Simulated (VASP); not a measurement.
# CeO2: the band gap up a ladder of functionals, part 4 of 7

Aim: the band gap of CeO2 at many levels of theory on one cell, with the cost of each. LASPH is on for some levels and off for others; the table marks which. The start is a cell from a database of measured crystal structures.

VASP 6.6.1, plane waves and PAW; the level of theory is named at each step.

Still holding for the runs below: Spin-orbit coupling is off here; with elements this heavy it splits and shifts levels by tenths of an eV or more.

So far, least gap on mesh and path (eV): step 2 (bands, level LDA) 1.91; step 4 (bands, level PBE) 1.95; step 5 (bands, level r2SCAN) 2.22; step 6 (bands, level TB-mBJ) 2.09; step 7 (bands, level AM05) 1.95.

**8. Bands with SCAN**

This step: SCAN, spin-polarised from a ferromagnetic start (one magnetic atom a cell); plane waves and PAW (Ce, O) (VASP 6.6.1).

SCAN adds the kinetic-energy density; it is numerically more delicate than r2SCAN.

Contents of INCAR:

```
SYSTEM = CeO2
PREC = Accurate
ENCUT = 520
EDIFF = 1E-06
NELM = 150
ISMEAR = 0
SIGMA = 0.02
LREAL = .FALSE.
ALGO = Normal
METAGGA = SCAN
LASPH = .TRUE.
NBANDS = 26
ISPIN = 2
MAGMOM = 1 0 0
LMAXMIX = 6
AMIX = 0.2
BMIX = 1E-04
AMIX_MAG = 0.8
BMIX_MAG = 1E-04
LORBIT = 11
LWAVE = .FALSE.
LCHARG = .FALSE.
KPAR = 4
```

Contents of POSCAR:

```
CeO2
1.0
    0.0000000000      2.7036500000      2.7036500000
    2.7036500000      0.0000000000      2.7036500000
    2.7036500000      2.7036500000      0.0000000000
Ce O
1 2
Direct
    0.0000000000      0.0000000000      0.0000000000
    0.2500000000      0.2500000000      0.2500000000
    0.7500000000      0.7500000000      0.7500000000
```

Contents of KPOINTS:

```
Automatic mesh
0
Gamma
5 5 5
0 0 0
```

Contents of KPOINTS_OPT:

```
Line mode
16
Line-mode
Reciprocal
  0.00000000   0.00000000   0.00000000 GAMMA
  0.50000000   0.00000000   0.50000000 X

  0.50000000   0.00000000   0.50000000 X
  0.50000000   0.25000000   0.75000000 W

  0.50000000   0.25000000   0.75000000 W
  0.37500000   0.37500000   0.75000000 K

  0.37500000   0.37500000   0.75000000 K
  0.00000000   0.00000000   0.00000000 GAMMA

  0.00000000   0.00000000   0.00000000 GAMMA
  0.50000000   0.50000000   0.50000000 L

  0.50000000   0.50000000   0.50000000 L
  0.62500000   0.25000000   0.62500000 U

  0.62500000   0.25000000   0.62500000 U
  0.50000000   0.25000000   0.75000000 W

  0.50000000   0.25000000   0.75000000 W
  0.50000000   0.50000000   0.50000000 L

  0.50000000   0.50000000   0.50000000 L
  0.37500000   0.37500000   0.75000000 K

  0.62500000   0.25000000   0.62500000 U
  0.50000000   0.00000000   0.50000000 X
```

Potentials, in the order of the species: Ce and O (PBE family, release 64).

On the command line:

```console
$ mpirun -np 4 vasp_std
```

Numbers of over 12 decimals in the logs are rounded to 6 here.

Log:

```text
[... set-up lines as in an earlier step ...]
 entering main loop
       N       E                     dE             d eps       ncg     rms          rms(c)
DAV:   1     0.162354413998E+03    0.16235E+03   -0.10957E+04  1152   0.121E+03
DAV:   2    -0.573198324260E+02   -0.21967E+03   -0.17057E+03  1094   0.252E+02
DAV:   3    -0.816743427228E+02   -0.24355E+02   -0.23682E+02  1232   0.987E+01
DAV:   4    -0.822169190796E+02   -0.54258E+00   -0.54036E+00  1508   0.133E+01
[...]
DAV:  39    -0.684630664533E+02    0.32541E-04   -0.41724E-05  1200   0.789E-02    0.513E-02
DAV:  40    -0.684630572945E+02    0.91588E-05   -0.25276E-05  1454   0.540E-02    0.350E-02
DAV:  41    -0.684630569772E+02    0.31730E-06   -0.52972E-06  1360   0.223E-02
   1 F= -.68463057E+02 E0= -.68463057E+02  d E =-.161742E-31  mag=     0.0000
 Start KPOINTS_OPT (optional k-point list driver)
k-point batch [1-10\160]
       N       E                     dE             ncg
DAV:   1     0.982283270344E+03   -0.12643E+04     1120
DAV:   2    -0.104236155076E+04   -0.20246E+04     1128
DAV:   3    -0.129165068733E+04   -0.24929E+03     1228
DAV:   4    -0.129756243832E+04   -0.59118E+01     1580
DAV:   5    -0.129774110867E+04   -0.17867E+00     1470
DAV:   6    -0.129774252800E+04   -0.14193E-02     1592
DAV:   7    -0.129774253547E+04   -0.74702E-05     1444
DAV:   8    -0.129774253557E+04   -0.93812E-07      918
[...]
k-point batch [151-160\160]
       N       E                     dE             ncg
DAV:   1     0.814397685896E+03   -0.82161E+04     1128
DAV:   2    -0.981849591942E+03   -0.17962E+04     1114
DAV:   3    -0.122840784700E+04   -0.24656E+03     1318
DAV:   4    -0.123468758437E+04   -0.62797E+01     1512
DAV:   5    -0.123490803303E+04   -0.22045E+00     1500
DAV:   6    -0.123490961725E+04   -0.15842E-02     1514
DAV:   7    -0.123490963001E+04   -0.12761E-04     1396
DAV:   8    -0.123490963014E+04   -0.13195E-06      828
```

Elapsed: 5 min, on 4 MPI ranks of AMD EPYC 7R43, shared host; peak memory 0.7 GiB.

OUTCAR, selected parts (step 8):

```text
  Total        0.3832206      0.3832206      0.3832206      0.0000000      0.0000000     -0.0000000
  in kB       15.5338125     15.5338125     15.5338125      0.0000000      0.0000000     -0.0000000
  external PRESSURE =      15.5338125 kB  Pullay stress =       0.0000000 kB

 POSITION                                       TOTAL-FORCE (eV/Angst)
 -----------------------------------------------------------------------------------
      0.00000      0.00000      0.00000        -0.000000      0.000000      0.000000
      1.35183      1.35183      1.35183        -0.000000     -0.000000     -0.000000
      4.05548      4.05548      4.05548         0.000000      0.000000      0.000000
 -----------------------------------------------------------------------------------
    total drift:                                0.000000      0.000000      0.000000

  FREE ENERGIE OF THE ION-ELECTRON SYSTEM (eV)
  ---------------------------------------------------
  free  energy   TOTEN  =       -68.4630569772 eV

  energy  without entropy=      -68.4630569772  energy(sigma->0) =      -68.46305698

 magnetization (x)
# of ion       s       p       d       f       tot
--------------------------------------------------
    1        0.000   0.000  -0.000   0.000   0.000
    2        0.000   0.000   0.000   0.000   0.000
    3        0.000   0.000   0.000   0.000   0.000
--------------------------------------------------
tot          0.000   0.000  -0.000   0.000   0.000

[... 2 parts as in an earlier step ...]

[... 1 further part left out ...]
[key lines of the parts left out:]
E-fermi :   5.1424
```

Both spin channels agree. The electronic bands at the labelled points (eV, zero at the valence-band top; v1 is the highest filled band, c1 the lowest empty one):

| point | v4 | v3 | v2 | v1 | c1 | c2 | c3 | c4 |
| --- | --- | --- | --- | --- | --- | --- | --- | --- |
| Γ | -3.97 | -0.63 | -0.63 | -0.63 | 2.66 | 2.66 | 2.66 | 2.89 |
| X | -1.22 | -0.84 | -0.84 | -0.62 | 2.37 | 2.40 | 2.41 | 2.57 |
| W | -1.09 | -1.09 | -0.74 | -0.71 | 2.32 | 2.47 | 2.47 | 2.75 |
| K | -1.47 | -1.32 | -0.77 | -0.35 | 2.33 | 2.45 | 2.53 | 2.58 |
| Γ | -3.97 | -0.63 | -0.63 | -0.63 | 2.66 | 2.66 | 2.66 | 2.89 |
| L | -1.31 | -1.25 | -0.81 | -0.81 | 2.25 | 2.48 | 2.48 | 2.67 |
| U | -1.47 | -1.32 | -0.77 | -0.35 | 2.33 | 2.45 | 2.54 | 2.58 |
| W | -1.09 | -1.09 | -0.74 | -0.71 | 2.32 | 2.47 | 2.47 | 2.75 |
| L | -1.31 | -1.25 | -0.81 | -0.81 | 2.25 | 2.48 | 2.48 | 2.67 |
| K | -1.47 | -1.32 | -0.77 | -0.35 | 2.33 | 2.45 | 2.53 | 2.58 |
| jump to U | -1.47 | -1.32 | -0.77 | -0.35 | 2.33 | 2.45 | 2.54 | 2.58 |
| X | -1.22 | -0.84 | -0.84 | -0.62 | 2.37 | 2.40 | 2.41 | 2.57 |

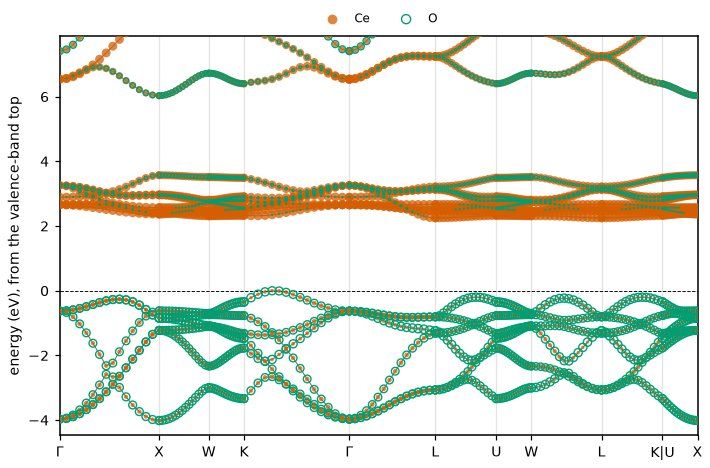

Electronic bands along the path; dots are coloured as in the legend, and their area grows with the weight.

The gap is 2.25 eV, indirect. Against LDA that is +0.35 eV; this run took 4.1 times the core time.

**9. Starting orbitals for the hybrid**

This step: PBE, spin-polarised from a ferromagnetic start (one magnetic atom a cell); plane waves and PAW (Ce, O) (VASP 6.6.1).

A hybrid converges badly from random orbitals, so a cheap semilocal run writes a WAVECAR on the same mesh first.

Contents of INCAR:

```
SYSTEM = CeO2
PREC = Accurate
ENCUT = 520
EDIFF = 1E-05
NELM = 150
ISMEAR = 0
SIGMA = 0.02
LREAL = .FALSE.
ALGO = Normal
GGA = PE
NBANDS = 19
ISPIN = 2
MAGMOM = 1 0 0
LMAXMIX = 6
AMIX = 0.2
BMIX = 1E-04
AMIX_MAG = 0.8
BMIX_MAG = 1E-04
LORBIT = 11
LWAVE = .TRUE.
LCHARG = .FALSE.
KPAR = 4
```

POSCAR is that of step 8.

KPOINTS is that of step 8.

On the command line:

```console
$ mpirun -np 4 vasp_std
```

Log:

```text
[... set-up lines as in an earlier step ...]
 entering main loop
       N       E                     dE             d eps       ncg     rms          rms(c)
DAV:   1     0.231680104326E+03    0.23168E+03   -0.11055E+04   776   0.161E+03
DAV:   2     0.104138217242E+02   -0.22127E+03   -0.18857E+03   906   0.296E+02
DAV:   3    -0.302109282408E+02   -0.40625E+02   -0.39085E+02   974   0.143E+02
DAV:   4    -0.316054322638E+02   -0.13945E+01   -0.13934E+01  1058   0.266E+01
DAV:   5    -0.316733891416E+02   -0.67957E-01   -0.67935E-01  1246   0.493E+00    0.317E+01
DAV:   6    -0.263074501891E+02    0.53659E+01   -0.13838E+01  1041   0.290E+01    0.202E+01
DAV:   7    -0.263958881696E+02   -0.88438E-01   -0.29664E+00  1172   0.160E+01    0.105E+01
DAV:   8    -0.270365731803E+02   -0.64069E+00   -0.59070E+00  1048   0.366E+01    0.183E+01
DAV:   9    -0.271017071359E+02   -0.65134E-01   -0.40836E-01   816   0.499E+00    0.759E+00
DAV:  10    -0.262248538500E+02    0.87685E+00   -0.18041E+00  1024   0.143E+01    0.234E+00
DAV:  11    -0.262183962491E+02    0.64576E-02   -0.99932E-02  1016   0.243E+00    0.186E+00
DAV:  12    -0.262036751339E+02    0.14721E-01   -0.30588E-02  1056   0.218E+00    0.502E-01
DAV:  13    -0.262028385733E+02    0.83656E-03   -0.58086E-03  1153   0.913E-01    0.398E-01
DAV:  14    -0.262023545020E+02    0.48407E-03   -0.78493E-03  1118   0.752E-01    0.244E-01
DAV:  15    -0.262020658320E+02    0.28867E-03   -0.74528E-04   958   0.336E-01    0.799E-02
DAV:  16    -0.262020683140E+02   -0.24820E-05   -0.59231E-05  1177   0.398E-02
   1 F= -.26202068E+02 E0= -.26202068E+02  d E =-.729878E-33  mag=    -0.0001
 writing wavefunctions
```

Elapsed: 9.2 s, on 4 MPI ranks; peak memory 0.59 GiB; 34 s of CPU time.

Parts of OUTCAR (step 9):

```text
   k-points           NKPTS =     10   k-points in BZ     NKDIM =     10   number of bands    NBANDS=     19

   NELECT =      24.0000    total number of electrons

 E-fermi :   5.4223

 spin component 1
 k-point     1 :       0.0000    0.0000    0.0000
  band No.  band energies     occupation
    ...
      8       1.4765      1.00000
      9       1.4765      1.00000
     10       4.7455      1.00000
     11       4.7455      1.00000
     12       4.7455      1.00000
     13       7.6530      0.00000
     14       7.6530      0.00000
     15       7.6530      0.00000
     16       7.9338      0.00000
     17       8.3283      0.00000
    ...

 k-point     2 :       0.2000    0.0000    0.0000
  band No.  band energies     occupation
    ...
      8       1.8143      1.00000
      9       2.4045      1.00000
     10       4.4510      1.00000
     11       4.6241      1.00000
     12       4.6241      1.00000
     13       7.6120      0.00000
     14       7.6120      0.00000
     15       7.6563      0.00000
     16       7.9547      0.00000
     17       8.0506      0.00000
    ...

  Total        1.3337512      1.3337512      1.3337512     -0.0000000     -0.0000000     -0.0000000
  in kB       54.0634804     54.0634804     54.0634804     -0.0000000     -0.0000000     -0.0000000
  external PRESSURE =      54.0634804 kB  Pullay stress =       0.0000000 kB

  FREE ENERGIE OF THE ION-ELECTRON SYSTEM (eV)
  ---------------------------------------------------
  free  energy   TOTEN  =       -26.2020683140 eV

  energy  without entropy=      -26.2020683140  energy(sigma->0) =      -26.20206831

 magnetization (x)
# of ion       s       p       d       f       tot
--------------------------------------------------
    1       -0.000  -0.000  -0.000  -0.000  -0.000
    2        0.000   0.000   0.000   0.000   0.000
    3        0.000   0.000   0.000   0.000   0.000
--------------------------------------------------
tot         -0.000   0.000  -0.000  -0.000  -0.000

[... 8 parts as in an earlier step ...]

[... 14 further parts left out ...]
```

The gap is read on the k-mesh alone, so it is an upper bound where the band edges lie off the mesh. At this level the cell is under a pressure of 5.4 GPa, so at these settings it is away from equilibrium.

A gap read on the k-mesh alone can miss the band edges.

This step gave:

| Property | Result |
| --- | --- |
| SCF cycles | 16 |
| bands | 19 |
| free energy (TOTEN) | -26.20 eV |
| Fermi energy | 5.422 eV |
| pressure | 5.406 GPa |
| valence top at k | -0.2, 0.2, 0 |
| conduction bottom at k | -0.4, 0.2, 0 |
| least direct gap at k | -0.4, 0.2, 0 |
| gap on the k-mesh | 2.128 eV |
| least direct gap on the k-mesh | 2.176 eV |

**10. Bands with HSE06**

This step: HSE06, spin-polarised from a ferromagnetic start (one magnetic atom a cell); plane waves and PAW (Ce, O) (VASP 6.6.1).

HSE06 mixes in a quarter of exact exchange at short range, at far higher cost; in semiconductors this cures much of the gap error, while metals seldom gain.

Contents of INCAR:

```
SYSTEM = CeO2
PREC = Accurate
ENCUT = 520
EDIFF = 1E-06
NELM = 100
ISMEAR = 0
SIGMA = 0.02
LREAL = .FALSE.
ALGO = Normal
LHFCALC = .TRUE.
AEXX = 0.25
GGA = PE
HFSCREEN = 0.2
LASPH = .TRUE.
NBANDS = 19
ISPIN = 2
MAGMOM = 1 0 0
LMAXMIX = 6
PRECFOCK = Fast
LORBIT = 11
LWAVE = .FALSE.
LCHARG = .FALSE.
KPAR = 4
```

POSCAR is that of step 9.

KPOINTS is that of step 9.

Changes to KPOINTS_OPT since step 8:

```diff
@@ -1,3 +1,3 @@
 Line mode
-16
+6
 Line-mode
```

The WAVECAR or CHGCAR of an earlier step is read.

On the command line:

```console
$ mpirun -np 4 vasp_std
```

Log:

```text
[banner, memory and clock lines left out]
running    4 mpi-ranks, on    1 nodes
[...]
LDA part: xc-table for (Slater+PW92), standard interpolation
 found WAVECAR, reading the header
 POSCAR, INCAR and KPOINTS ok, starting setup
[...]
reading WAVECAR
 the WAVECAR file was read successfully
 initial charge from wavefunction
 entering main loop
       N       E                     dE             d eps       ncg     rms          rms(c)
DAV:   1    -0.326395940998E+02   -0.32640E+02   -0.18245E+00   936   0.278E+01    0.837E+00
DAV:   2    -0.322070531026E+02    0.43254E+00   -0.12638E+00   888   0.142E+01    0.163E+00
DAV:   3    -0.322647804926E+02   -0.57727E-01   -0.11870E-01  1150   0.346E+00    0.102E+00
DAV:   4    -0.322506710079E+02    0.14109E-01   -0.10863E-01  1016   0.375E+00    0.863E-01
[...]
DAV:  10    -0.322520172341E+02   -0.11671E-05   -0.77789E-06   838   0.414E-02    0.260E-02
DAV:  11    -0.322520187582E+02   -0.15241E-05   -0.38998E-06   914   0.176E-02    0.189E-02
DAV:  12    -0.322520192950E+02   -0.53677E-06   -0.67113E-07   511   0.138E-02
   1 F= -.32252019E+02 E0= -.32252019E+02  d E =-.568674E-11  mag=     0.0000
 Start KPOINTS_OPT (optional k-point list driver)
k-point batch [1-10\60]
       N       E                     dE             ncg
DAV:   1     0.936672422385E+03   -0.54484E+04      784
DAV:   2    -0.999637543263E+03   -0.19363E+04      835
DAV:   3    -0.147257228797E+04   -0.47293E+03      932
DAV:   4    -0.152638143962E+04   -0.53809E+02     1072
[...]
DAV:   9    -0.152880967052E+04   -0.16036E-04      920
DAV:  10    -0.152880967170E+04   -0.11769E-05      644
DAV:  11    -0.152880967183E+04   -0.12609E-06      497
[...]
k-point batch [51-60\60]
       N       E                     dE             ncg
DAV:   1     0.961986566728E+03   -0.78865E+04      768
DAV:   2    -0.964302156860E+03   -0.19263E+04      839
DAV:   3    -0.144235744629E+04   -0.47806E+03      961
DAV:   4    -0.150504063516E+04   -0.62683E+02      981
[...]
DAV:   9    -0.150789271079E+04   -0.22157E-04      917
DAV:  10    -0.150789271206E+04   -0.12679E-05      668
DAV:  11    -0.150789271221E+04   -0.14616E-06      488
```

Elapsed: 53 min, on 4 MPI ranks; peak memory 1.1 GiB.

Parts of OUTCAR (step 10):

```text
 POSITION                                       TOTAL-FORCE (eV/Angst)
 -----------------------------------------------------------------------------------
      0.00000      0.00000      0.00000         0.000000      0.000000     -0.000000
      1.35183      1.35183      1.35183         0.000000      0.000000      0.000000
      4.05548      4.05548      4.05548        -0.000000     -0.000000     -0.000000
 -----------------------------------------------------------------------------------
    total drift:                               -0.000000     -0.000000      0.000001

  FREE ENERGIE OF THE ION-ELECTRON SYSTEM (eV)
  ---------------------------------------------------
  free  energy   TOTEN  =       -32.2520192950 eV

  energy  without entropy=      -32.2520192950  energy(sigma->0) =      -32.25201929

[... 2 parts as in an earlier step ...]

[... 2 further parts left out ...]
[key lines of the parts left out:]
E-fermi :   4.5226
```

Both spin channels agree. The electronic bands at the labelled points (eV, zero at the valence-band top; v1 is the highest filled band, c1 the lowest empty one):

| point | v4 | v3 | v2 | v1 | c1 | c2 | c3 | c4 |
| --- | --- | --- | --- | --- | --- | --- | --- | --- |
| Γ | -4.32 | -0.59 | -0.59 | -0.59 | 4.11 | 4.13 | 4.13 | 4.13 |
| X | -1.36 | -0.88 | -0.88 | -0.61 | 3.77 | 3.83 | 3.83 | 4.03 |
| W | -1.18 | -1.18 | -0.74 | -0.74 | 3.71 | 3.91 | 3.91 | 4.19 |
| K | -1.57 | -1.46 | -0.78 | -0.36 | 3.73 | 3.88 | 3.96 | 4.02 |
| Γ | -4.32 | -0.59 | -0.59 | -0.59 | 4.11 | 4.13 | 4.13 | 4.13 |
| L | -1.43 | -1.34 | -0.85 | -0.85 | 3.61 | 3.92 | 3.92 | 4.14 |
| U | -1.57 | -1.46 | -0.78 | -0.36 | 3.73 | 3.88 | 3.96 | 4.02 |
| W | -1.18 | -1.18 | -0.74 | -0.74 | 3.71 | 3.91 | 3.91 | 4.19 |
| L | -1.43 | -1.34 | -0.85 | -0.85 | 3.61 | 3.92 | 3.92 | 4.14 |
| K | -1.57 | -1.46 | -0.78 | -0.36 | 3.73 | 3.88 | 3.96 | 4.02 |
| jump to U | -1.57 | -1.46 | -0.78 | -0.36 | 3.73 | 3.88 | 3.96 | 4.02 |
| X | -1.36 | -0.88 | -0.88 | -0.61 | 3.77 | 3.83 | 3.83 | 4.03 |

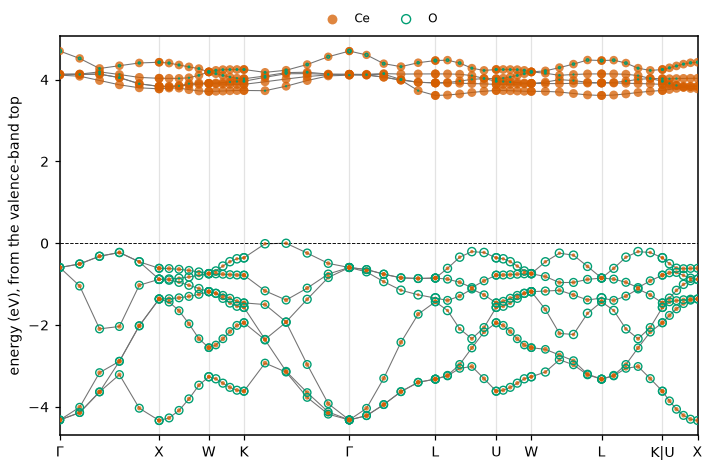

Electronic bands along the path; dots are coloured as in the legend, and their area grows with the weight.

The gap is 3.61 eV, indirect. Against LDA that is +1.71 eV; this run took 44 times the core time, on fewer points of the path.

(Continued in part 5 of 7.)

[Lines on the potential files, build, host, timing and source positions are cut from VASP's logs without a mark.]

[Logs are printed without paths, hosts, clocks, repeated set-up lines and the standing remarks that a program may print on its own settings, such as how far it seeks lower states.]

[Hosts, paths, dates, database ids (printed as entryN), source tags and the programs' standing remarks are cut or masked in the printed files.]

[A measured line is paired with the nearest computed mode of its activity, which favours agreement.]

[In band tables of VASP the shares of atoms and orbitals are scaled to a sum of 1 inside the atoms' spheres.]
